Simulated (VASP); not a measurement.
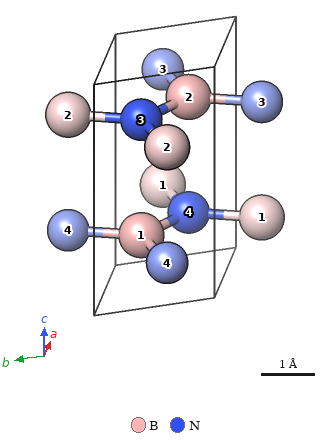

**Figure 1.** The structure (ball-and-stick view of the cell of the calculation, seen at an oblique angle; neighbours outside the cell are drawn fainter; atoms are numbered from 1 in the order of the input). An atom can appear more than once, as a periodic image.

Run report: BN, dielectric calculation (part 1 of 2)

System: BN (P6₃/mmc, 4 atoms in the cell).
Method: Kohn-Sham DFT of a periodic cell, PBE with D3(BJ), VASP PAW PBE potentials, recommended, no spin polarisation (VASP 6.6.1).

The structure derives from an entry of the Crystallography Open Database.

### INCAR
```
SYSTEM = BN
PREC     = Accurate       ! precision mode
ENCUT    = 250            ! plane-wave cutoff, eV
EDIFF    = 1E-7           ! SCF threshold, eV
ISMEAR   = 0              ! smearing method
SIGMA    = 0.02           ! smearing width, eV
LREAL    = .False.        ! projectors in reciprocal space
LASPH    = .True.         ! aspherical terms in the spheres
NELM     = 80             ! most SCF steps
ALGO     = Normal         ! electronic algorithm
ISIF     = 2              ! what is computed and relaxed
LWAVE    = .False.        ! write WAVECAR
LCHARG   = .False.        ! write CHGCAR
GGA      = PE             ! functional
IVDW     = 12             ! dispersion correction
LEPSILON = .True.         ! dielectric tensor by DFPT
KPAR     = 4
```

### KPOINTS
```
Automatic mesh
0
Gamma
  15 15 6
  0 0 0
```

### POSCAR
```
BN                                      
1.0
    2.4272861472      0.0000000000      0.0000000000
   -1.2136430736      2.1020914615     -0.0000000000
   -0.0000000000     -0.0000000000      4.7583387478
  B               N             
     2     2
Direct
     0.3333333300000021    0.6666666699999979    0.2500000000000000
     0.6666666699999979    0.3333333300000021    0.7500000000000000
     0.3333333300000021    0.6666666699999979    0.7500000000000000
     0.6666666699999979    0.3333333300000021    0.2500000000000000
```

Hardware: 4 threads of AMD EPYC (Zen 3), 360 GiB of memory available, shared host.

Run as:
```bash
cat potpaw_PBE.64/B/POTCAR potpaw_PBE.64/N/POTCAR > POTCAR
mpirun -np 4 vasp_std > vasp.out
```

### OSZICAR
```
N       E                     dE             d eps       ncg     rms          rms(c)
DAV:   1     0.109928265433E+02    0.10993E+02   -0.57585E+03  2776   0.717E+02
DAV:   2    -0.348362634030E+02   -0.45829E+02   -0.42995E+02  3452   0.173E+02
DAV:   3    -0.359732051281E+02   -0.11369E+01   -0.11336E+01  3220   0.269E+01
DAV:   4    -0.359780803104E+02   -0.48752E-02   -0.48742E-02  3088   0.187E+00
DAV:   5    -0.359781253928E+02   -0.45082E-04   -0.45077E-04  3192   0.154E-01    0.120E+01
DAV:   6    -0.337823170015E+02    0.21958E+01   -0.39800E+00  2856   0.162E+01    0.701E+00
DAV:   7    -0.334339401960E+02    0.34838E+00   -0.57705E-01  3096   0.629E+00    0.352E+00
DAV:   8    -0.333957995590E+02    0.38141E-01   -0.93498E-02  2992   0.261E+00    0.260E-01
DAV:   9    -0.333946892977E+02    0.11103E-02   -0.35931E-03  2944   0.523E-01    0.154E-01
DAV:  10    -0.333948361385E+02   -0.14684E-03   -0.28453E-04  3152   0.153E-01    0.171E-02
[... 67 further cycles ...]
RMM:  10    -0.334129939873E+00    0.60723E-07   -0.56624E-08  4443   0.158E-04    0.327E-06
 Linear response to external field, progress :
  Direction:   3
       N       E                     dE             d eps       ncg     rms          rms(c)
RMM:   1    -0.372406945052E+00   -0.37241E+00   -0.18352E+00  4620   0.289E+00
RMM:   2    -0.383250434368E+00   -0.10843E-01   -0.61575E-03  4171   0.305E-01    0.687E-01
RMM:   3    -0.380310090019E+00    0.29403E-02   -0.51958E-03  4039   0.573E-01    0.410E-01
RMM:   4    -0.392567445401E+00   -0.12257E-01   -0.61469E-03  4038   0.632E-01    0.953E-02
RMM:   5    -0.396765368227E+00   -0.41979E-02   -0.12857E-04  4185   0.960E-02    0.567E-03
RMM:   6    -0.396863847836E+00   -0.98480E-04   -0.15698E-06  4495   0.846E-03    0.288E-03
RMM:   7    -0.396965711309E+00   -0.10186E-03   -0.32367E-07  4450   0.527E-03    0.291E-04
RMM:   8    -0.396959509644E+00    0.62017E-05   -0.94250E-09  3650   0.548E-04    0.183E-04
RMM:   9    -0.396966461793E+00   -0.69521E-05   -0.19835E-09  3208   0.376E-04    0.994E-06
```

### Parts of OUTCAR
```
SYSTEM = BN
   PREC = Accurate
   ENCUT = 250
   EDIFF = 1E-7
   ISMEAR = 0
   LREAL = .False.
   LASPH = .True.
   NELM = 80
   ISIF = 2
   GGA = PE
   IVDW = 12
   LEPSILON = .True.
 IVDW          = 12
 VDW_S6        =  1.00000000  s6, scaling of the dipole-dipole dispersion
 VDW_S8        =  0.78750002  s8, scaling of the dipole-quadrupole dispersion
 VDW_A1        =  0.42890000  a1, scaling of the critical radii
 VDW_A2        =  4.44070005  a2, offset of the critical radii
 VDW_RADIUS    = 50.20216178  two-body interaction cutoff (in Angstroms)
 VDW_CNRADIUS  = 21.16708996  CN, coordination number cutoff (in Angstroms)

 ion  position               nearest neighbor table
   1  0.333  0.667  0.250-   4 1.40   4 1.40   4 1.40
   2  0.667  0.333  0.750-   3 1.40   3 1.40   3 1.40
   3  0.333  0.667  0.750-   2 1.40   2 1.40   2 1.40
   4  0.667  0.333  0.250-   1 1.40   1 1.40   1 1.40

  LATTYP: Found a hexagonal cell.
 ALAT       =     2.4272861472
 C/A-ratio  =     1.9603534397

  Lattice vectors:

 A1 = (   2.4272861472,   0.0000000000,   0.0000000000)
 A2 = (  -1.2136430736,   2.1020914615,   0.0000000000)
 A3 = (   0.0000000000,   0.0000000000,   4.7583387478)

Analysis of symmetry for initial positions (statically):
=====================================================================
 Subroutine PRICEL returns:
 Original cell was already a primitive cell.

 Routine SETGRP: Setting up the symmetry group for a
 hexagonal supercell.

 Subroutine GETGRP returns: Found 24 space group operations
 (whereof 12 operations were pure point group operations)
 out of a pool of 24 trial point group operations.

The static configuration has the point symmetry D_3d.
 The point group associated with its full space group is D_6h.

Analysis of symmetry for dynamics (positions and initial velocities):
=====================================================================
 Subroutine PRICEL returns:
 Original cell was already a primitive cell.

 Routine SETGRP: Setting up the symmetry group for a
 hexagonal supercell.

 Subroutine GETGRP returns: Found 24 space group operations
 (whereof 12 operations were pure point group operations)
 out of a pool of 24 trial point group operations.

The dynamic configuration has the point symmetry D_3d.
 The point group associated with its full space group is D_6h.

 Subroutine INISYM returns: Found 24 space group operations
 (whereof 12 operations are pure point group operations),
 and found     1 'primitive' translations

----------------------------------------------------------------------------------------

                                     Primitive cell

  volume of cell :      24.2788

  direct lattice vectors                    reciprocal lattice vectors
     2.427286147  0.000000000  0.000000000     0.411982741  0.237858347  0.000000000
    -1.213643074  2.102091462  0.000000000     0.000000000  0.475716694  0.000000000
     0.000000000  0.000000000  4.758338748     0.000000000  0.000000000  0.210157379

  length of vectors
     2.427286147  2.427286144  4.758338748     0.475716693  0.475716694  0.210157379

  position of ions in fractional coordinates (direct lattice)
     0.333333330  0.666666670  0.250000000
     0.666666670  0.333333330  0.750000000
     0.333333330  0.666666670  0.750000000
     0.666666670  0.333333330  0.250000000

  ion indices of the primitive-cell ions
   primitive index   ion index
                 1           1
                 2           2
                 3           3
                 4           4

----------------------------------------------------------------------------------------

 KPOINTS: Automatic mesh

Automatic generation of k-mesh.
 Grid dimensions read from file:
 generate k-points for:   15   15    6

 Generating k-lattice:

  Cartesian coordinates                     Fractional coordinates (reciprocal lattice)
     0.027465516  0.015857223  0.000000000     0.066666667  0.000000000  0.000000000
     0.000000000  0.031714446  0.000000000     0.000000000  0.066666667  0.000000000
     0.000000000  0.000000000  0.035026230     0.000000000  0.000000000  0.166666667

  Length of vectors
     0.031714446  0.031714446  0.035026230

  Shift w.r.t. Gamma in fractional coordinates (k-lattice)
     0.000000000  0.000000000  0.000000000

 Subroutine IBZKPT returns following result:
 ===========================================

 Found    108 irreducible k-points:

 Following reciprocal coordinates:
            Coordinates               Weight
  0.000000  0.000000  0.000000      1.000000
  0.066667  0.000000  0.000000      6.000000
  0.133333 -0.000000  0.000000      6.000000
  0.200000  0.000000  0.000000      6.000000
  0.266667 -0.000000  0.000000      6.000000
  0.333333  0.000000  0.000000      6.000000
  0.400000  0.000000  0.000000      6.000000
  0.466667 -0.000000  0.000000      6.000000
  0.066667  0.066667  0.000000      6.000000
  0.133333  0.066667  0.000000     12.000000
  0.200000  0.066667  0.000000     12.000000
  0.266667  0.066667  0.000000     12.000000
  0.333333  0.066667  0.000000     12.000000
  0.400000  0.066667  0.000000     12.000000
  0.466667  0.066667  0.000000      6.000000
  0.133333  0.133333  0.000000      6.000000
  0.200000  0.133333  0.000000     12.000000
  0.266667  0.133333  0.000000     12.000000
  0.333333  0.133333  0.000000     12.000000
  0.400000  0.133333  0.000000     12.000000
  0.200000  0.200000  0.000000      6.000000
  0.266667  0.200000  0.000000     12.000000
  0.333333  0.200000  0.000000     12.000000
  0.400000  0.200000  0.000000      6.000000
 [... further k-points ...]
   k-points           NKPTS =    108   k-points in BZ     NKDIM =    108   number of bands    NBANDS=     12
   number of dos      NEDOS =    301   number of ions     NIONS =      4
   total plane-waves  NPLWV =   5488
   dimension x,y,z NGX =    14 NGY =   14 NGZ =   28
   dimension x,y,z NGXF=    28 NGYF=   28 NGZF=   56
   ions per type =               2   2
   NGX,Y,Z   is equivalent  to a cutoff of   9.59,  9.59,  9.78 a.u.
   NGXF,Y,Z  is equivalent  to a cutoff of  19.18, 19.18, 19.57 a.u.
 SYSTEM =  BN
   PREC   = accura    normal or accurate (medium, high low for compatibility)
   ISTART =      0    job   : 0-new  1-cont  2-samecut
   ICHARG =      2    charge: 1-file 2-atom 10-const
   ISPIN  =      1    spin polarized calculation?
   LNONCOLLINEAR =      F non collinear calculations
   LSORBIT =      F    spin-orbit coupling
   LASPH  =      T    aspherical Exc in radial PAW
   ENCUT  =  250.0 eV  18.37 Ry    4.29 a.u.   3.13  3.13  6.13*2*pi/ulx,y,z
   NELM   =     80;   NELMIN=  2; NELMDL= -5     # of ELM steps
   EDIFF  = 0.1E-06   stopping-criterion for ELM
   LREAL  =      F    real-space projection
   EDIFFG = 0.1E-05   stopping-criterion for IOM
   NSW    =      0    number of steps for IOM
   IBRION =     -1    ionic relax: 0-MD 1-quasi-New 2-CG
   NFREE  =      0    steps in history (QN), initial steepest desc. (CG)
   ISIF   =      2    stress and relaxation
   ISYM   =      2    0-nonsym 1-usesym 2-fastsym
   POTIM  = 0.5000    time-step for ionic-motion
   TEBEG  =    0.0;   TEEND  =   0.0 temperature during run
   PSTRESS=    0.0 pullay stress
   NELECT =      16.0000    total number of electrons
   NUPDOWN=      -1.0000    fix difference up-down
   EMIN   =  10.00;   EMAX   =-10.00  energy-range for DOS
   EFERMI =   0.00;   METHOD = LEGACY
   ISMEAR =     0;   SIGMA  =   0.02  broadening in eV -4-tet -1-fermi 0-gaus
   EFERMI_NEDOS =   21; number of points for ismear=-14 and -15
   IALGO  =     38    algorithm
   IMIX   =      4    mixing-type and parameters
     AMIX     =   0.40;   BMIX     =  1.00
     AMIX_MAG =   1.60;   BMIX_MAG =  1.00
  volume/ion in A,a.u.               =       6.07        40.96
  Fermi-wavevector in a.u.,A,eV,Ry     =   1.424641  2.692182 27.614421  2.029603
  Thomas-Fermi vector in A             =   2.545111
   LORBIT       =      0    0 simple, 1 ext, 2 COOP (PROOUT), +10 PAW based schemes
   GGA     = PE    functional components
   LHFCALC =     F    Hartree Fock is set to
   AEXX    =    0.0000 exact exchange contribution
   IVDW    =    12    specifies the selected vdW correction
   LEPSILON=     T    determine dielectric tensor
   LRPA    =     F    only Hartree local field effects (RPA)
 non-spin polarized calculation
 Gauss-broadening in eV      SIGMA  =   0.02
  energy-cutoff  :      250.00
  volume of cell :       24.28
 maximum number of plane-waves:       228
```

Run time: the VASP run behind this (4 atoms in its input) took 80 s of wall time on 4 MPI ranks of AMD EPYC 7R43 (Zen 3). The machine was shared with other jobs, which can slow a run.
